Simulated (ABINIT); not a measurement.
# HgO: electron bands

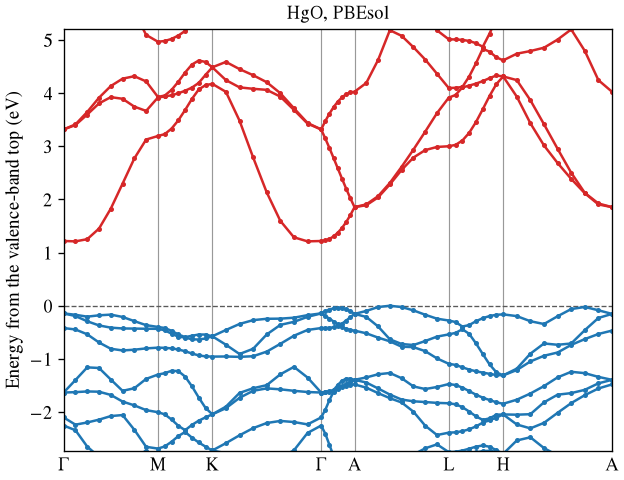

HgO, trigonal, space group P3₁21 (No. 152), with a = 3.615 Å and c = 8.835 Å. The bands below were taken from a PBEsol calculation by ABINIT (a plane-wave cutoff of 980 eV). Dots are the computed points. Zero is the top of the valence band.

On the lines shown, the highest filled state is between A and L (about 38 % of the way from A), the lowest empty one between Γ and M (about 12 % of the way from Γ). That makes an indirect gap of 1.21 eV. Vertical transitions start at 1.33 eV, between Γ and A (about 25 % of the way from Γ). PBEsol as a rule gives too small a gap, so the measured one is probably larger. Spin–orbit coupling is left out; with Hg in the crystal it would split and shift some of these bands, gaps included. The run says nothing on whether this crystal structure is the stable one.

Wall times in the study that this comes from, which may hold more runs than are used here (ABINIT, PBEsol, HgO, 6 atoms, cutoff 36 Ha), all on 8 MPI ranks of Arm Neoverse V2, shared host:

| run | k-mesh | wall time |
| --- | --- | --- |
| SCF | 6×6×4 | 57 s |
| bands | – | 73 s |

Each time is that of one step. Some steps read the files of earlier runs, which need not all be listed here.
